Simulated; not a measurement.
# Cu4SO: single-point calculation

Cu4SO (12 atoms in the cell), computed with DFT PBE+U, scalar-relativistic, plane waves, PAW, Ueff = 4 eV on Cu d, no spin polarisation.

The structure derives from an entry of the Crystallography Open Database. It belongs to a series of runs on one base structure; here: band edges sought over the zone. Figures and captions count atoms from 1; the log counts them from 0 in places.

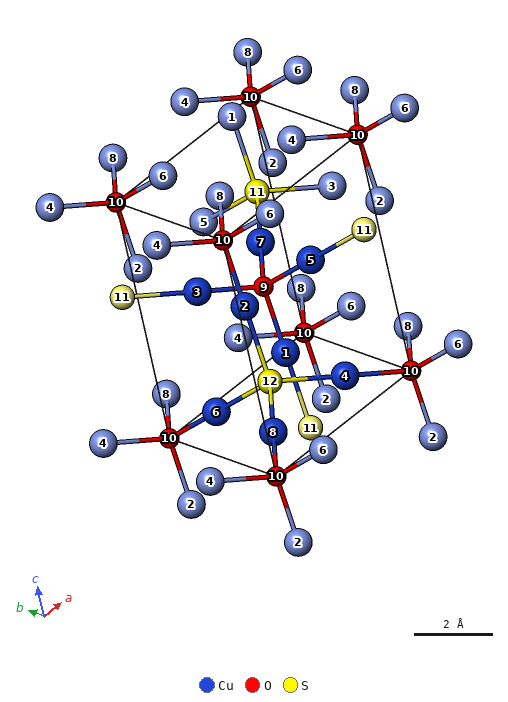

The input geometry (ball-and-stick view of the cell of the calculation, seen slightly off an axis; neighbours outside the cell are drawn fainter; atoms are numbered from 1 in the order of the input). An atom can appear more than once, as a periodic image.

The input:
```yaml
crystal:
  lattice:
    - [-4.6497454745, 4.6497454745, 0.0]
    - [0.0, 4.6497454745, -4.6497454745]
    - [-4.6497454745, 0.0, -4.6497454745]
  atoms:
    - { symbol: Cu, position: [0.6169771091, 0.6169771091, 0.1490686728] }
    - { symbol: Cu, position: [0.1169771091, 0.1169771091, 0.6490686728] }
    - { symbol: Cu, position: [0.1490686728, 0.6169771091, 0.6169771091] }
    - { symbol: Cu, position: [0.6490686728, 0.1169771091, 0.1169771091] }
    - { symbol: Cu, position: [0.6169771091, 0.1490686728, 0.6169771091] }
    - { symbol: Cu, position: [0.1169771091, 0.6490686728, 0.1169771091] }
    - { symbol: Cu, position: [0.6169771091, 0.6169771091, 0.6169771091] }
    - { symbol: Cu, position: [0.1169771091, 0.1169771091, 0.1169771091] }
    - { symbol: O, position: [0.5, 0.5, 0.5] }
    - { symbol: O, position: [0.0, 0.0, 1.0] }
    - { symbol: S, position: [0.75, 0.75, 0.75] }
    - { symbol: S, position: [0.25, 0.25, 0.25] }
basis:
  ecutwfc: 420
kpoints:
  mp_grid: { grid: [6, 6, 6] }
  band_path: { path: [VBM, CBM], npoints: 2 }
hamiltonian:
  xc: pbe
  hubbard: { sites: [{ species: Cu, l: d, u_eff: 4.0 }] }
scf:
  occupations: { method: gaussian, width: 0.02 }
output:
  forces: true
  stress: true
  eigenvalues: true
checkpoint:
  read: start.run
  write: ck
  compress: false
  write_wavefunctions: false
  write_every: 100000
```

Hardware: 2 threads of Intel Xeon @ 2.90GHz (Ice Lake), 32 GiB of memory available, shared host.

Launched with:
```bash
dft run input.yaml --threads 2 --pin off --max-ram 5120MiB --backend cpu --events-out ev --progress --plain --runs-dir out
```

What the program printed:
```
Cu: projections on atomic orbitals take those of the free atom [Ne] 3s2 3p6 3d10 4s1, of charge +0.00 (hamiltonian.pseudopotentials.projection_atoms); the dataset's partial waves leave at most 2.0e-6 of an orbital's norm unspanned inside its sphere
O: projections on atomic orbitals take those of the free atom [He] 2s2 2p4, of charge +0.00 (hamiltonian.pseudopotentials.projection_atoms); the dataset's partial waves leave at most 1.9e-8 of an orbital's norm unspanned inside its sphere
S: projections on atomic orbitals take those of the free atom [Ne] 3s2 3p4, of charge +0.00 (hamiltonian.pseudopotentials.projection_atoms); the dataset's partial waves leave at most 1.6e-7 of an orbital's norm unspanned inside its sphere
Engine: dft, x86_64-unknown-linux-gnu
Pseudopotentials: kind: paw
Pseudopotential: Cu, paw, valence charge 19, recommended cutoff 420 eV (normal), Cu.paw
Pseudopotential: O, paw, valence charge 6, recommended cutoff 420 eV (normal), O.paw
Pseudopotential: S, paw, valence charge 6, recommended cutoff 420 eV (normal), S.paw
Functional definition: PBE
  parameter kappa = 0.804
  parameter beta = 0.06672455060314922
  exchange = pbe_x(kappa = kappa, mu = beta*pi^2/3)
  correlation = pbe_c(beta = beta)
Crystal: 12 atoms, lattice volume = 201.056 Å³
Basis set: ecut = 420 eV, 3839 PW (Γ), exchange–correlation on 90×90×90 points (8 copies of the dense FFT grid, shifted against one another)
Bands: 106, of which v1, the nominal top of the filled ones, is band 88 counted from 1 (87 counted from 0)
Symmetry: 48 space group operations
Space group: P-43m (ITA 215), of the structure as read, at distance tolerance 5.9e-5 Å
k-points: 16 of 216 (time reversal used)
Non-local potential: Cu, projectors of the file, l = 0: 3, l = 1: 2, l = 2: 3, l = 3: 1
Non-local potential: O, projectors of the file, l = 0: 2, l = 1: 2, l = 2: 1
Non-local potential: S, projectors of the file, l = 0: 2, l = 1: 2, l = 2: 2
PAW form: soft (Blöchl's): semilocal exchange-correlation on the pseudo side does not see the compensation charge
PAW one-centre angular grid: Cu, 590 points (default); XC on 64 Gauss nodes
PAW one-centre angular grid: O, 110 points (default); XC on 64 Gauss nodes
PAW one-centre angular grid: S, 110 points (default); XC on 64 Gauss nodes
Initial density: read from a saved state, or passed on in memory by an earlier SCF of this step, an earlier step, the calling program or the single point that the run made first
Stability of the state it starts from, as read at its close in the unpolarized treatment: not read negative (Ritz values of 1 − χ₀K, real part plus size of imaginary part, from 0.74 to 1.6, by its mixing steps under the symmetry group of the SCF that read it)
Initial wavefunctions: pseudopotential atomic-orbital guess
Functional: x = pbe(κ = 0.804, μ = 0.2195149727645171), c = pbe(β = 0.06672455060314922)
iter 1 solved again at ethr=1.12e-7 eV; its pass at ethr=3.10e-3 eV (dr2=1.97e-4 eV) is discarded
SCF iter   1: F=—  HF=-55934.926487 eV  |F-HF|=—  |Δ(HF+E_count)|=         —  Δρ=7.95e-7  dr2=1.09e-9  ethr=1.12e-7  ⟨swp⟩=3.1  Hψ=10653  notcnv=0
eigensolver tolerance schedule: the retry pair's looser diagonalisation over-reported the residual by 180117.12 of it (diagonalisation noise at an unbounded share of the residual, at the tolerance the schedule requests for it); recorded, not acted on — ethr = c·dr2/N_el stays at c = 1.0e-1
preconditioner: auto → Resta (q_TF=auto, 2.668 Å⁻¹)  ε∞=9.1  [insulator: Δε(μ)=1.443 eV  Ē_g=9.715 eV  σ=0.020 eV  W_gap=1.00  n_scr=58 (ndim 8)  ℏωp=27.7 eV  f_vac=0.037  D(μ)=0.00/eV (n_scr^D=0)  ε∞_Penn≈9.1]
SCF iter   2: F=—  HF=-55934.926614 eV  |F-HF|=—  |Δ(HF+E_count)|=   1.27e-4  Δρ=4.52e-7  dr2=4.67e-10  ethr=1.00e-12  ⟨swp⟩=6.6  Hψ=7013  notcnv=0
SCF iter   3: F=-55934.926614 eV  HF=-55934.926614 eV  |F-HF|=8.00e-11  |Δ(HF+E_count)|=  1.09e-10  Δρ=3.00e-7  dr2=2.04e-10  ethr=1.00e-12  ⟨swp⟩=1.0  Hψ=3456  notcnv=0
SCF 1 converged in 3 iterations: F = -55934.926614 eV  dr2 = 2.04e-10
  greatest PAW one-centre occupation: 1.000 electrons in one spin orbital (limit 2), on the Cu atom at site 3 (counted from 0), in its partial waves of l = 0
NSCF: frozen V_eff on 16 k-points
NSCF: frozen V_eff on 16 k-points
NSCF: frozen V_eff on 8 k-points
NSCF: frozen V_eff on 2 k-points
NSCF: frozen V_eff on 2 k-points
NSCF: frozen V_eff on 2 k-points
NSCF: frozen V_eff on 2 k-points
NSCF: frozen V_eff on 3 k-points
SCF converged after 3 iterations
Free energy (F): -55934.926614 eV
Harris-Foulkes:  -55934.926614 eV  (|F-HF|=8.00e-11)
Internal energy: -55934.926614 eV  (E = F + TS)
E sigma→0 (E₀):  -55934.926614 eV
Fermi energy:    8.292082 eV
--- Per-component energies (eV) ---
  E_band       = -4099.296987
  E_kinetic    = 2964.075921
  E_local      = -42929.428076  (includes V_loc(G=0)·N_el)
  E_nonlocal   = 3356.107440
  E_hartree    = 18876.014387
  E_xc         = -1040.990840
  E_vxc        = -1264.271240  (∫ρ·V_xc dr)
  E_hubbard    = 3.033400  (on-site DFT+U / exact-exchange correction)
  E_vhub       = -150.687895  (the Hubbard potential's part of the band-sum identity)
  E_paw        = -14891.217824  (= ΣΔE_a)
  E_vpaw       = -3827.128330  (= ΣTr[D̂ρ^β])
  E_aug_tail   = 0.006936  (compensation charges beyond the density's cutoff)
  E_ewald      = -22272.527959
  E_smearing   = -0.000000  (= −TS)
  E_closure    = 0.000000  (closes the sum)
  Σ components = -55934.926614   (vs F -55934.926614, Δ=0.00e0)
--- Forces (eV/Å), atoms counted from 1 ---
  atom   1  Cu    -0.00005953    -0.00005953    -0.00005953
  atom   2  Cu    -0.00005953    -0.00005953    -0.00005953
  atom   3  Cu    -0.00005953     0.00005953     0.00005953
  atom   4  Cu    -0.00005953     0.00005953     0.00005953
  atom   5  Cu     0.00005953     0.00005953    -0.00005953
  atom   6  Cu     0.00005953     0.00005953    -0.00005953
  atom   7  Cu     0.00005953    -0.00005953     0.00005953
  atom   8  Cu     0.00005953    -0.00005953     0.00005953
  atom   9  O     -0.00000000     0.00000000    -0.00000000
  atom  10  O     -0.00000000     0.00000000    -0.00000000
  atom  11  S      0.00000000    -0.00000000     0.00000000
  atom  12  S      0.00000000    -0.00000000     0.00000000
  max |Σ_I F_I| component: 3.52e-17 eV/Å
--- Stress (GPa, compression-positive) ---
       -0.030773       0.000000       0.000000
       -0.000000      -0.030773      -0.000000
        0.000000      -0.000000      -0.030773
  P = ⅓ Tr σ = -0.0308 GPa (-0.308 kbar)
--- Band table (eV; the first three rows and the last of 16) ---
  k-point 0: bands = ["-102.7889", "-102.7889", "-102.7889", "-102.7889", "-102.7885", "-102.7883", "-102.7883", "-102.7883", "-60.2876", "-60.2875", "-60.2812", "-60.2812", "-60.2812", "-60.2811", "-60.2811", "-60.2811", "-60.1575", "-60.1575", "-60.1572", "-60.1572", "-60.1572", "-60.1548", "-60.1548", "-60.1548", "-60.1546", "-60.1546", "-60.1544", "-60.1544", "-60.1544", "-60.1539", "-60.1539", "-60.1539", "-10.7369", "-10.7114", "-5.2292", "-5.1104", "1.6983", "1.6983", "1.6983", "1.8049", "1.8049", "1.8049", "3.8464", "3.8464", "3.8464", "4.2042", "4.3532", "4.3532", "4.5188", "4.5188", "4.5188", "4.5357", "4.5357", "4.5357", "4.6540", "4.6540", "4.7919", "4.7919", "4.7919", "4.9448", "4.9448", "4.9448", "5.0701", "5.0701", "5.1158", "5.1158", "5.1158", "5.2089", "5.2089", "5.2089", "5.2746", "5.2746", "5.2746", "5.2976", "5.2976", "5.2976", "5.3889", "5.3889", "5.4314", "5.4314", "5.4314", "6.4263", "6.9182", "6.9182", "6.9182", "7.5706", "7.5706", "7.5706", "9.0132", "9.7405", "9.7405", "10.8086", "10.8086", "10.8086", "13.9340", "14.1233", "14.1233", "14.1233", "15.5569", "15.5569", "15.5569", "16.5444", "16.5444", "16.5444", "17.4986", "17.4986"]
  k-point 1: bands = ["-102.7889", "-102.7888", "-102.7888", "-102.7888", "-102.7885", "-102.7883", "-102.7883", "-102.7883", "-60.2874", "-60.2874", "-60.2813", "-60.2813", "-60.2812", "-60.2812", "-60.2811", "-60.2811", "-60.1574", "-60.1574", "-60.1571", "-60.1571", "-60.1570", "-60.1549", "-60.1549", "-60.1547", "-60.1547", "-60.1547", "-60.1546", "-60.1543", "-60.1543", "-60.1539", "-60.1539", "-60.1539", "-10.7335", "-10.7118", "-5.2340", "-5.1282", "1.7262", "1.7262", "1.8280", "1.8280", "1.8424", "1.8583", "3.7115", "3.7235", "3.7235", "3.9528", "4.1728", "4.1728", "4.3333", "4.4789", "4.4789", "4.5496", "4.5496", "4.5663", "4.7203", "4.7203", "4.8146", "4.8146", "4.8794", "4.9527", "4.9527", "4.9702", "5.0630", "5.0630", "5.1171", "5.1171", "5.1405", "5.2106", "5.2106", "5.2646", "5.3002", "5.3414", "5.3414", "5.3886", "5.3886", "5.4069", "5.4289", "5.4289", "5.4352", "5.5046", "5.5046", "6.4982", "6.8243", "6.8977", "6.8977", "7.2893", "7.2893", "7.5296", "9.3039", "10.2047", "10.2047", "10.7184", "10.9307", "10.9307", "13.5894", "13.9302", "13.9302", "14.4917", "14.8487", "14.9156", "14.9156", "16.1484", "16.1484", "16.7245", "17.5175", "17.9475"]
  k-point 2: bands = ["-102.7887", "-102.7886", "-102.7886", "-102.7886", "-102.7885", "-102.7883", "-102.7883", "-102.7883", "-60.2871", "-60.2871", "-60.2817", "-60.2817", "-60.2812", "-60.2812", "-60.2811", "-60.2811", "-60.1571", "-60.1571", "-60.1570", "-60.1570", "-60.1565", "-60.1552", "-60.1552", "-60.1551", "-60.1550", "-60.1550", "-60.1546", "-60.1542", "-60.1542", "-60.1541", "-60.1540", "-60.1540", "-10.7255", "-10.7133", "-5.2357", "-5.1714", "1.7957", "1.7957", "1.8677", "1.8677", "2.0470", "2.1949", "3.2955", "3.3969", "3.5623", "3.5623", "3.8207", "3.8207", "4.4650", "4.5238", "4.5238", "4.5838", "4.5940", "4.5940", "4.7958", "4.7958", "4.8608", "4.8608", "4.9106", "4.9706", "4.9706", "5.0221", "5.0221", "5.0406", "5.0934", "5.0934", "5.1363", "5.1802", "5.1802", "5.2228", "5.3083", "5.3150", "5.3150", "5.3159", "5.3159", "5.3571", "5.6732", "5.6732", "5.7283", "5.8277", "5.8277", "6.3307", "6.8325", "6.8325", "6.8868", "6.8868", "6.9423", "7.4164", "9.9948", "10.7451", "11.0783", "11.0783", "11.2733", "11.2733", "12.7333", "13.4866", "13.4866", "13.5268", "13.7430", "13.7430", "15.7511", "16.1919", "16.1919", "17.2500", "17.5464", "17.5464"]
  k-point 15: bands = ["-102.7886", "-102.7885", "-102.7884", "-102.7884", "-102.7883", "-102.7883", "-102.7882", "-102.7882", "-60.2867", "-60.2867", "-60.2821", "-60.2821", "-60.2812", "-60.2812", "-60.2812", "-60.2812", "-60.1569", "-60.1567", "-60.1565", "-60.1561", "-60.1561", "-60.1561", "-60.1558", "-60.1557", "-60.1550", "-60.1549", "-60.1548", "-60.1547", "-60.1545", "-60.1543", "-60.1541", "-60.1538", "-10.7174", "-10.7138", "-5.2436", "-5.2135", "1.8572", "1.8768", "2.0299", "2.0619", "2.3996", "2.4074", "3.0187", "3.2105", "3.2367", "3.2763", "3.3214", "3.3662", "4.6702", "4.7043", "4.7059", "4.7178", "4.7350", "4.7507", "4.7679", "4.8276", "4.8484", "4.8709", "4.9160", "4.9278", "4.9294", "4.9453", "4.9457", "4.9834", "5.0440", "5.0617", "5.1454", "5.1618", "5.2028", "5.2110", "5.2336", "5.2429", "5.2497", "5.2515", "5.2905", "5.2922", "5.5899", "5.7045", "5.7938", "5.8670", "6.4536", "6.4692", "6.4829", "6.4925", "7.0947", "7.1343", "7.1963", "7.2297", "10.0093", "10.9579", "11.0031", "11.0237", "12.1507", "12.3145", "12.6951", "12.8421", "13.4475", "13.6158", "13.6514", "14.4021", "14.7581", "15.2898", "15.3496", "15.6097", "17.0548", "17.2618"]
Occupation matrices written to [file]
```

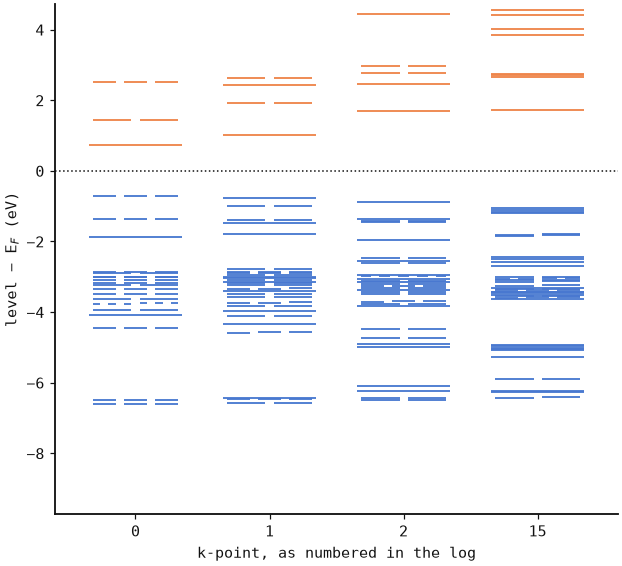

Kohn–Sham levels near the Fermi level (dotted) at the few k-points that the log prints; levels within 0.02 eV of each other stand side by side. Among these points the highest filled and lowest empty levels are 1.44 eV apart, which is the gap on the mesh.

Summary:

| quantity | value |
| --- | --- |
| outcome | converged |
| space group (tolerance 0.01 Å) | P-43m (215) |
| electrons treated | 176 |
| free energy | −55934.9266 eV |
| Fermi energy | 8.292 eV |
| gap on the k-point mesh | 1.44 eV |
| gap on the band path | 1.44 eV |
| pressure | −0.03 GPa |
| largest force (length of the vector) | under 0.001 eV/Å |
| wall time | 32 s (CPU time 62 s) |
| peak memory | 0.93 GiB |
